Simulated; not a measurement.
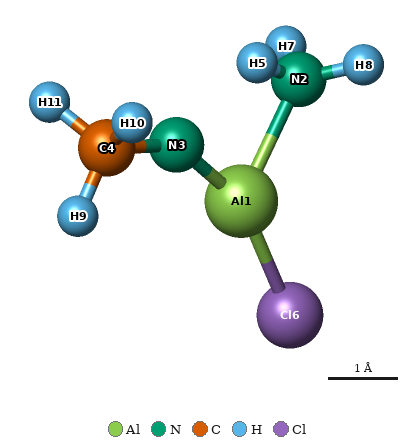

*The starting structure (ball-and-stick view, seen at a tilt; atoms are numbered from 1 in the order of the input). Sticks mark near contacts.*

**Run report: CH6AlClN2, geometry relaxation**

- system: CH6AlClN2
- method: RKS PBE0-D4/def2-TZVP

The geometry is a transition state displaced along its imaginary mode. The reaction was set up to form N2–H5 and to break Al1–N2 and N3–H5 (atoms counted from 1 in the order of the input); sticks are drawn by distance alone. Figures and captions count atoms from 1; the log counts them from 0 in places.

Input file:
```yaml
crystal:
  periodic: [false, false, false]
  atoms:
    - {symbol: Al, position_ang: [-0.128988, -0.182261, 1.250021]}
    - {symbol: N, position_ang: [1.626623, -0.838434, 0.555676]}
    - {symbol: N, position_ang: [-0.451347, 0.265727, -0.321421]}
    - {symbol: C, position_ang: [-1.342549, 0.842400, -1.237669]}
    - {symbol: H, position_ang: [1.253820, -0.523453, -0.213861]}
    - {symbol: Cl, position_ang: [-0.502428, -0.412137, 3.301349]}
    - {symbol: H, position_ang: [1.818481, -1.829647, 0.478801]}
    - {symbol: H, position_ang: [2.486652, -0.345895, 0.762798]}
    - {symbol: H, position_ang: [-2.286968, 1.175661, -0.799737]}
    - {symbol: H, position_ang: [-0.885558, 1.714514, -1.732410]}
    - {symbol: H, position_ang: [-1.587838, 0.133525, -2.043346]}
basis:
  gaussian: {orbitals: def2-TZVP}
hamiltonian: {xc: pbe0, dispersion: d4}
relax: {f_tol: 0.005, max_steps: 200}
```

Hardware: 8 threads of Intel Xeon, 31 GiB of memory available, shared host.

Run as:
```bash
dft run in.yaml --threads 8 --pin off --events-out ev --progress --plain --max-ram 19148MiB
```

Log:
```
Functional definition: PBE0
  name "PBE0"
  cite "Adamo & Barone, J. Chem. Phys. 110, 6158 (1999) doi:10.1063/1.478522"
  cite "Perdew, Burke & Ernzerhof, Phys. Rev. Lett. 77, 3865 (1996) doi:10.1103/PhysRevLett.77.3865"
  parent pbe
  parameter a = 0.25
  parameter kappa = 0.804
  parameter beta = 0.06672455060314922
  exchange = (1 - a)*pbe_x(kappa = kappa, mu = beta*pi^2/3) + a*exact_x
  correlation = pbe_c(beta = beta)
1301 factors; their error is unknown
mean field evaluation 1: about -23208.3314 eV, gradient 9.1e1 eV
mean field evaluation 2: about -23091.1434 eV, gradient 1.8e2 eV
mean field evaluation 4: about -23225.2515 eV, gradient 1.4e1 eV
mean field evaluation 8: about -23225.6840 eV, gradient 1.9e-1 eV
mean field evaluation 16: about -23225.7276 eV, gradient 4.0e-3 eV
mean field -23225.72760341 eV, -853.5297464619 hartree, gradient 2.1e-5 eV, S^2 0.000000; 0 other end points of the search recorded, 0 dependent functions left out
the calculation of the forces begins
reference -23225.72764060 eV, -853.5297478286 hartree; 28, 28 occupied and 175, 175 virtual orbitals, 1301 factors
relax step   1: F+E_penalty+E_count = -23225.91497656 eV  Δ(F+E_penalty+E_count) = +0.000e0 eV  max|allowed force component| = 6.439e0 eV/Å  Δτ_max = 0.0000 Å  (30 SCF iters, accepted)
these checks for a lower state are left out or cut short: starts, cluster_reference, orbital_swaps, neighbouring_geometries, increment
1301 factors; their error is unknown
mean field -23226.25032515 eV, -853.5489561315 hartree, gradient 2.5e-5 eV, S^2 0.000000; 0 other end points of the search recorded, 0 dependent functions left out
[... from here on the field's lines of each further geometry are left out, up to the last ...]
relax step   2: F+E_penalty+E_count = -23226.43588759 eV  Δ(F+E_penalty+E_count) = -5.209e-1 eV  max|allowed force component| = 1.118e0 eV/Å  Δτ_max = 0.1745 Å  (32 SCF iters, accepted)
relax step   3: F+E_penalty+E_count = -23226.46591197 eV  Δ(F+E_penalty+E_count) = -3.002e-2 eV  max|allowed force component| = 4.247e-1 eV/Å  Δτ_max = 0.1066 Å  (33 SCF iters, accepted)
relax step   4: F+E_penalty+E_count = -23226.47261946 eV  Δ(F+E_penalty+E_count) = -6.707e-3 eV  max|allowed force component| = 2.327e-1 eV/Å  Δτ_max = 0.0290 Å  (34 SCF iters, accepted)
relax step   5: F+E_penalty+E_count = -23226.47730695 eV  Δ(F+E_penalty+E_count) = -4.687e-3 eV  max|allowed force component| = 1.332e-1 eV/Å  Δτ_max = 0.0438 Å  (33 SCF iters, accepted)
relax step   6: F+E_penalty+E_count = -23226.47980889 eV  Δ(F+E_penalty+E_count) = -2.502e-3 eV  max|allowed force component| = 8.187e-2 eV/Å  Δτ_max = 0.0544 Å  (33 SCF iters, accepted)
relax step   7: F+E_penalty+E_count = -23226.48086356 eV  Δ(F+E_penalty+E_count) = -1.055e-3 eV  max|allowed force component| = 6.446e-2 eV/Å  Δτ_max = 0.0832 Å  (33 SCF iters, accepted)
relax step   8: F+E_penalty+E_count = -23226.48105913 eV  Δ(F+E_penalty+E_count) = -1.956e-4 eV  max|allowed force component| = 1.292e-2 eV/Å  Δτ_max = 0.0299 Å  (33 SCF iters, accepted)
relax step   9: F+E_penalty+E_count = -23226.48107313 eV  Δ(F+E_penalty+E_count) = -1.400e-5 eV  max|allowed force component| = 2.058e-2 eV/Å  Δτ_max = 0.0089 Å  (34 SCF iters, accepted)
relax step  10: F+E_penalty+E_count = -23226.48106165 eV  Δ(F+E_penalty+E_count) = +1.147e-5 eV  max|allowed force component| = 3.506e-2 eV/Å  Δτ_max = 0.0031 Å  (35 SCF iters, rejected (line search))
relax step  11: F+E_penalty+E_count = -23226.48108087 eV  Δ(F+E_penalty+E_count) = -7.745e-6 eV  max|allowed force component| = 6.256e-3 eV/Å  Δτ_max = 0.0015 Å  (35 SCF iters, accepted)
the calculation of the forces begins
reference -23226.29395209 eV, -853.5505593918 hartree; 28, 28 occupied and 175, 175 virtual orbitals, 1301 factors
relax step  12: F+E_penalty+E_count = -23226.48108117 eV  Δ(F+E_penalty+E_count) = -2.981e-7 eV  max|allowed force component| = 2.660e-3 eV/Å  Δτ_max = 0.0022 Å  (35 SCF iters, accepted)
```

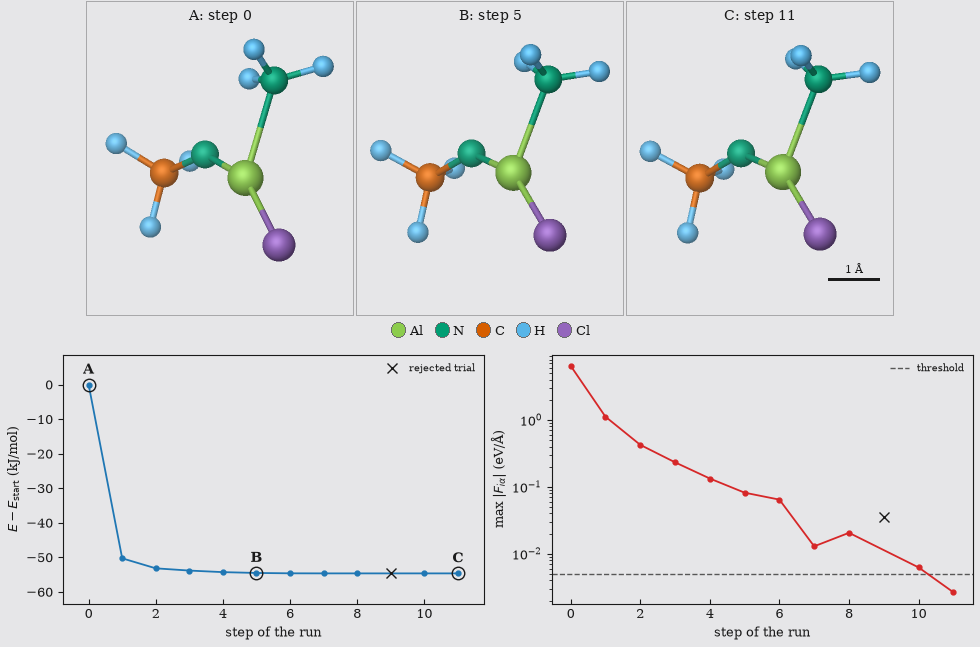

*Frames of the relaxation (ball-and-stick view, seen at a tilt) above the curves, on which the letters mark them (the first geometry is step 0 here and step 1 in the log).*

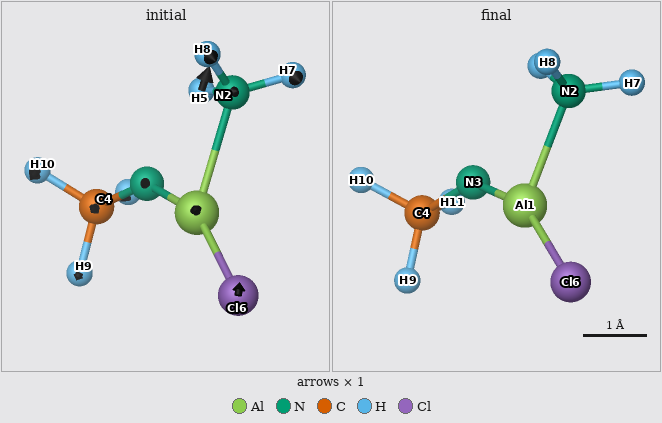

*Before (left) and after (right) the relaxation, at one scale (ball-and-stick view, seen at a tilt). The black arrows give the displacements, at true length.*

Over 11 geometry steps the energy falls by 54.6 kJ/mol. The largest force component goes from 6.4 to 0.0027 eV/Å. The line search rejected the trial step at point 9 (counted from 0) and went back. H5 moves most after the best rigid fit: 0.42 Å. By element the largest moves are H 0.42 Å, Cl 0.22 Å, Al 0.17 Å, C 0.16 Å, N 0.15 Å. Distances before and after: N2–H5 0.911 → 1.026 Å, N3–C4 1.402 → 1.421 Å, Al1–Cl6 2.098 → 2.112 Å, Al1–N2 1.999 → 1.985 Å. Among the angles that change: Al1–N2–H5 79.7° → 93.0°, N2–Al1–Cl6 117.4° → 105.5°, N2–Al1–N3 86.0° → 97.6°. (Atoms are counted from 1 in the order of the input.)

```
1301 factors; their error is unknown
mean field -23226.29391436 eV, -853.5505580053 hartree, gradient 7.2e-6 eV, S^2 0.000000; 1 other end points of the search recorded, 0 dependent functions left out
the calculation of the forces begins
reference -23226.29395209 eV, -853.5505593918 hartree; 28, 28 occupied and 175, 175 virtual orbitals, 1301 factors
Total energy: -23226.48111890 eV, -853.5574376452 hartree
Atom 0 at    -0.088916    -0.169746     1.084552 Å, force     0.002538    -0.000612    -0.002660 eV/Å
Atom 1 at     1.708856    -0.895452     0.660062 Å, force    -0.001055     0.001167    -0.002105 eV/Å
Atom 2 at    -0.499562     0.312547    -0.455742 Å, force    -0.001290     0.000321     0.001421 eV/Å
Atom 3 at    -1.481500     0.914704    -1.288061 Å, force    -0.000671     0.000400    -0.000703 eV/Å
Atom 4 at     1.626305    -0.665665    -0.336083 Å, force    -0.000121    -0.000414     0.002557 eV/Å
Atom 5 at    -0.337192    -0.459861     3.161630 Å, force    -0.001531     0.000247     0.002042 eV/Å
Atom 6 at     1.847107    -1.893483     0.776085 Å, force     0.000560    -0.000575    -0.000079 eV/Å
Atom 7 at     2.509540    -0.419414     1.061246 Å, force     0.000524    -0.000161    -0.000131 eV/Å
Atom 8 at    -2.404889     1.227528    -0.778669 Å, force     0.001255    -0.000752     0.001365 eV/Å
Atom 9 at    -1.087297     1.813403    -1.787711 Å, force    -0.000349    -0.000367    -0.000982 eV/Å
Atom 10 at    -1.792553     0.235439    -2.097107 Å, force     0.000141     0.000746    -0.000726 eV/Å
Dipole moment:     1.059611    -0.494663     0.096340 e Å
```

Trajectory as extended XYZ (Å, eV, eV/Å), 12 frames, from step=1 to step=12:
```
11
Properties=species:S:1:pos:R:3:forces:R:3 step=1 energy=-23225.91498
Al   -0.1290   -0.1823    1.2500    0.0354  -0.0353   0.1042
N     1.6266   -0.8384    0.5557    3.1018  -2.6186   6.3618
N    -0.4513    0.2657   -0.3214   -0.0665   0.0096   0.1034
C    -1.3425    0.8424   -1.2377   -0.1771   0.1645  -0.2871
H     1.2538   -0.5235   -0.2139   -2.6081   2.4086  -6.4394
Cl   -0.5024   -0.4121    3.3013    0.1061  -0.0500   0.0150
H     1.8185   -1.8296    0.4788    0.0512  -0.0147   0.1611
H     2.4867   -0.3459    0.7628    0.0222  -0.0759   0.1494
H    -2.2870    1.1757   -0.7997   -0.2485   0.1287  -0.0885
H    -0.8856    1.7145   -1.7324   -0.1109   0.0380  -0.0305
H    -1.5878    0.1335   -2.0433   -0.1056   0.0451  -0.0493
11
Properties=species:S:1:pos:R:3:forces:R:3 step=2 energy=-23226.43589
Al   -0.1042   -0.1795    1.1764    0.0623  -0.0011  -0.1447
N     1.6927   -0.8817    0.6256    0.1756  -0.2899   1.1182
N    -0.4839    0.2917   -0.3827    0.1597  -0.1114   0.2054
C    -1.4192    0.8825   -1.2669    0.0025   0.0425  -0.1719
H     1.3750   -0.5636   -0.2835   -0.0563   0.2356  -1.0834
Cl   -0.4255   -0.4337    3.2350    0.0314  -0.0256   0.0616
H     1.8718   -1.8821    0.6343   -0.0839   0.1538  -0.0200
H     2.5388   -0.4013    0.9198   -0.1716  -0.0296  -0.0578
H    -2.3610    1.2118   -0.8101   -0.0595   0.0180   0.0404
H    -0.9916    1.7659   -1.7686   -0.0319  -0.0012   0.0280
H    -1.6930    0.1897   -2.0789   -0.0282   0.0090   0.0240
11
Properties=species:S:1:pos:R:3:forces:R:3 step=3 energy=-23226.46591
Al   -0.1006   -0.1768    1.1529    0.1007  -0.0125  -0.1758
N     1.6918   -0.8827    0.6330   -0.1257   0.0887  -0.1358
N    -0.4824    0.2947   -0.4036    0.0175  -0.0039  -0.0163
C    -1.4337    0.8904   -1.2741   -0.0537   0.0259  -0.0072
H     1.4589   -0.5885   -0.3443    0.1555  -0.1523   0.4247
Cl   -0.3938   -0.4445    3.2181    0.0224  -0.0173   0.0386
H     1.8562   -1.8829    0.6933   -0.0449   0.0793  -0.0752
H     2.5204   -0.4083    0.9792   -0.0823   0.0048  -0.0917
H    -2.3703    1.2140   -0.7967   -0.0025  -0.0001   0.0047
H    -1.0214    1.7818   -1.7734    0.0018  -0.0175   0.0148
H    -1.7252    0.2029   -2.0842    0.0112   0.0048   0.0193
11
Properties=species:S:1:pos:R:3:forces:R:3 step=4 energy=-23226.47262
Al   -0.0954   -0.1758    1.1337    0.0253   0.0022  -0.0718
N     1.6958   -0.8873    0.6481   -0.1391   0.0965  -0.1730
N    -0.4841    0.2986   -0.4199    0.0415  -0.0243   0.0330
C    -1.4447    0.8965   -1.2795   -0.0289   0.0119   0.0005
H     1.4803   -0.6016   -0.3296    0.1515  -0.1124   0.2327
Cl   -0.3742   -0.4504    3.2021   -0.0018  -0.0057   0.0344
H     1.8571   -1.8864    0.7101   -0.0300   0.0173  -0.0368
H     2.5209   -0.4111    0.9952   -0.0293   0.0222  -0.0369
H    -2.3778    1.2168   -0.7927    0.0070  -0.0037   0.0033
H    -1.0370    1.7898   -1.7782   -0.0004  -0.0076   0.0061
H    -1.7410    0.2111   -2.0891    0.0042   0.0036   0.0084
11
Properties=species:S:1:pos:R:3:forces:R:3 step=5 energy=-23226.47731
Al   -0.0915   -0.1745    1.1164   -0.0326   0.0081   0.0348
N     1.6962   -0.8889    0.6553   -0.0746   0.0562  -0.1332
N    -0.4837    0.3011   -0.4339    0.0010   0.0001  -0.0015
C    -1.4542    0.9013   -1.2820   -0.0034  -0.0028   0.0177
H     1.5199   -0.6202   -0.3269    0.0754  -0.0444   0.0572
Cl   -0.3619   -0.4536    3.1896   -0.0047   0.0022  -0.0006
H     1.8509   -1.8872    0.7267    0.0055  -0.0376   0.0109
H     2.5146   -0.4108    1.0117    0.0313   0.0172   0.0218
H    -2.3831    1.2179   -0.7851    0.0079  -0.0029  -0.0019
H    -1.0515    1.7965   -1.7805   -0.0015   0.0049  -0.0021
H    -1.7558    0.2184   -2.0912   -0.0041  -0.0010  -0.0028
11
Properties=species:S:1:pos:R:3:forces:R:3 step=6 energy=-23226.47981
Al   -0.0938   -0.1715    1.1051    0.0266   0.0018  -0.0759
N     1.7041   -0.8930    0.6569   -0.0819   0.0343  -0.0001
N    -0.4933    0.3069   -0.4419    0.0175  -0.0131   0.0285
C    -1.4674    0.9077   -1.2849    0.0057  -0.0081   0.0259
H     1.5699   -0.6413   -0.3301    0.0247  -0.0030  -0.0413
Cl   -0.3539   -0.4542    3.1768   -0.0061  -0.0063   0.0460
H     1.8524   -1.8913    0.7463    0.0025  -0.0253   0.0131
H     2.5150   -0.4158    1.0326    0.0226   0.0109   0.0202
H    -2.3940    1.2227   -0.7832   -0.0042   0.0028  -0.0040
H    -1.0672    1.8039   -1.7835   -0.0015   0.0082  -0.0054
H    -1.7718    0.2259   -2.0938   -0.0061  -0.0021  -0.0071
11
Properties=species:S:1:pos:R:3:forces:R:3 step=7 energy=-23226.48086
Al   -0.0885   -0.1689    1.0771    0.0171  -0.0056  -0.0071
N     1.7123   -0.8979    0.6637    0.0030   0.0100  -0.0645
N    -0.5003    0.3139   -0.4627   -0.0201   0.0095  -0.0005
C    -1.4875    0.9176   -1.2894    0.0246  -0.0151   0.0148
H     1.6460   -0.6745   -0.3356   -0.0116  -0.0035   0.0451
Cl   -0.3348   -0.4588    3.1549   -0.0042   0.0007   0.0039
H     1.8480   -1.8960    0.7845    0.0007   0.0140   0.0101
H     2.5103   -0.4212    1.0703   -0.0099  -0.0118   0.0052
H    -2.4090    1.2284   -0.7754    0.0027  -0.0016   0.0027
H    -1.0959    1.8174   -1.7885    0.0018   0.0082  -0.0038
H    -1.8008    0.2401   -2.0986   -0.0041  -0.0046  -0.0060
11
Properties=species:S:1:pos:R:3:forces:R:3 step=8 energy=-23226.48106
Al   -0.0891   -0.1701    1.0865    0.0021  -0.0006  -0.0003
N     1.7081   -0.8952    0.6596   -0.0004   0.0024  -0.0086
N    -0.4965    0.3110   -0.4555   -0.0096   0.0053  -0.0060
C    -1.4793    0.9136   -1.2875    0.0062  -0.0053   0.0129
H     1.6187   -0.6624   -0.3358    0.0027  -0.0028   0.0088
Cl   -0.3420   -0.4574    3.1633    0.0003  -0.0001  -0.0013
H     1.8479   -1.8933    0.7721   -0.0002   0.0005   0.0008
H     2.5104   -0.4191    1.0574   -0.0013  -0.0007   0.0001
H    -2.4023    1.2254   -0.7768   -0.0004   0.0005  -0.0020
H    -1.0856    1.8127   -1.7864    0.0008   0.0016  -0.0021
H    -1.7904    0.2347   -2.0967   -0.0002  -0.0009  -0.0022
11
Properties=species:S:1:pos:R:3:forces:R:3 step=9 energy=-23226.48107
Al   -0.0885   -0.1698    1.0839    0.0006   0.0003  -0.0017
N     1.7093   -0.8957    0.6598   -0.0007  -0.0045   0.0206
N    -0.4978    0.3120   -0.4572   -0.0081   0.0040  -0.0014
C    -1.4815    0.9146   -1.2877    0.0067  -0.0037   0.0029
H     1.6269   -0.6660   -0.3359   -0.0018   0.0040  -0.0173
Cl   -0.3402   -0.4579    3.1610    0.0013  -0.0003  -0.0020
H     1.8476   -1.8937    0.7760   -0.0002  -0.0022  -0.0010
H     2.5099   -0.4198    1.0612    0.0024   0.0023   0.0002
H    -2.4042    1.2264   -0.7766   -0.0002  -0.0001   0.0010
H    -1.0884    1.8139   -1.7871    0.0006   0.0013  -0.0005
H    -1.7932    0.2361   -2.0971   -0.0006  -0.0011  -0.0009
11
Properties=species:S:1:pos:R:3:forces:R:3 step=10 energy=-23226.48106 accepted=F
Al   -0.0883   -0.1698    1.0839    0.0071  -0.0086   0.0277
N     1.7095   -0.8958    0.6598   -0.0012  -0.0013   0.0083
N    -0.4999    0.3126   -0.4550   -0.0111   0.0113  -0.0351
C    -1.4817    0.9147   -1.2877    0.0044  -0.0023   0.0048
H     1.6271   -0.6660   -0.3361   -0.0002   0.0013  -0.0061
Cl   -0.3397   -0.4584    3.1607    0.0016  -0.0011   0.0017
H     1.8478   -1.8938    0.7758   -0.0005  -0.0006  -0.0005
H     2.5102   -0.4199    1.0611    0.0008   0.0010  -0.0001
H    -2.4049    1.2272   -0.7780   -0.0021   0.0009   0.0002
H    -1.0877    1.8135   -1.7873    0.0009   0.0007  -0.0004
H    -1.7926    0.2356   -2.0969    0.0003  -0.0012  -0.0005
11
Properties=species:S:1:pos:R:3:forces:R:3 step=11 energy=-23226.48108
Al   -0.0884   -0.1698    1.0838   -0.0009   0.0012  -0.0042
N     1.7095   -0.8959    0.6604   -0.0017   0.0028  -0.0063
N    -0.4991    0.3125   -0.4567    0.0031  -0.0021   0.0047
C    -1.4818    0.9148   -1.2880    0.0017  -0.0011   0.0010
H     1.6269   -0.6660   -0.3359    0.0017  -0.0019   0.0061
Cl   -0.3389   -0.4587    3.1607   -0.0003  -0.0003   0.0019
H     1.8477   -1.8939    0.7764   -0.0005   0.0007  -0.0007
H     2.5102   -0.4199    1.0616   -0.0015  -0.0004  -0.0012
H    -2.4047    1.2269   -0.7774   -0.0010   0.0006  -0.0004
H    -1.0883    1.8139   -1.7875   -0.0002   0.0002  -0.0004
H    -1.7933    0.2360   -2.0972   -0.0004   0.0002  -0.0005
11
Properties=species:S:1:pos:R:3:forces:R:3 step=12 energy=-23226.48108
Al   -0.0889   -0.1697    1.0846    0.0025  -0.0006  -0.0027
N     1.7089   -0.8955    0.6601   -0.0011   0.0012  -0.0021
N    -0.4996    0.3125   -0.4557   -0.0013   0.0003   0.0014
C    -1.4815    0.9147   -1.2881   -0.0007   0.0004  -0.0007
H     1.6263   -0.6657   -0.3361   -0.0001  -0.0004   0.0026
Cl   -0.3372   -0.4599    3.1616   -0.0015   0.0002   0.0020
H     1.8471   -1.8935    0.7761    0.0006  -0.0006  -0.0001
H     2.5095   -0.4194    1.0612    0.0005  -0.0002  -0.0001
H    -2.4049    1.2275   -0.7787    0.0013  -0.0008   0.0014
H    -1.0873    1.8134   -1.7877   -0.0003  -0.0004  -0.0010
H    -1.7926    0.2354   -2.0971    0.0001   0.0007  -0.0007
```

Summary:

| quantity | value |
| --- | --- |
| outcome | converged |
| total energy | −23226.4811 eV |
| mean-field energy | −23226.2940 eV |
| dispersion energy | −0.1872 eV |
| SCF solution under orbital rotations | stable |
| largest force (length of the vector) at the end | 0.004 eV/Å |
| dipole moment | 5.64 D |
| wall time | 17 s (CPU time 1.8 min) |
| peak memory | 0.57 GiB |
